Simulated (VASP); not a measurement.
# NdCu₂: which moments are parallel?

NdCu₂ (space group Imma, No. 74). Collinear spins, PBEsol+U in VASP. Red arrows stand for moments up, blue ones for moments down; the arrows' direction in space is only a way to draw them. Other atoms are drawn small. Thin lines mark a cell that repeats in the calculation.

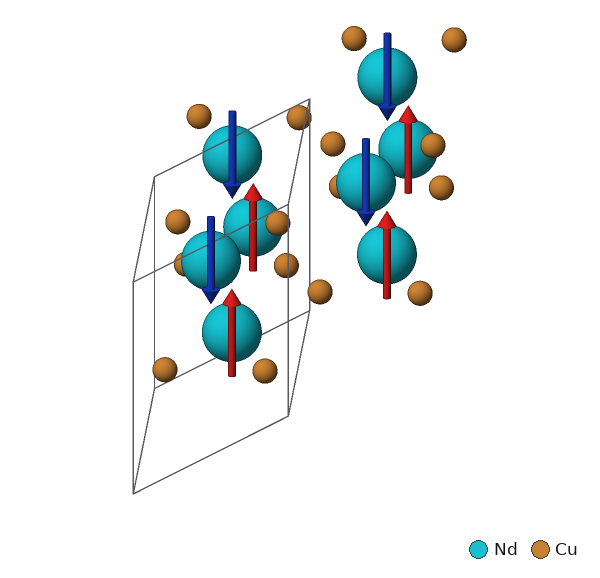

The Nd atoms carry 3.36 μB each, as VASP attributes them to the atoms. Counted once each, as many moments point up as down, so the order is antiferromagnetic; the picture shows some atoms more than once. Seen from any one Nd atom, both Nd at 3.56 Å are antiparallel; both Nd at 3.83 Å are antiparallel; both Nd at 4.38 Å are parallel. One run doesn't tell whether another order has a lower energy.

The run (VASP, SCF, PBEsol+U, spin-polarised, NdCu2, 6 atoms, k-mesh 5×5×5, cutoff 410 eV) took 5.9 min on 2 MPI ranks of Intel Xeon 6975P-C (Granite Rapids), shared host.
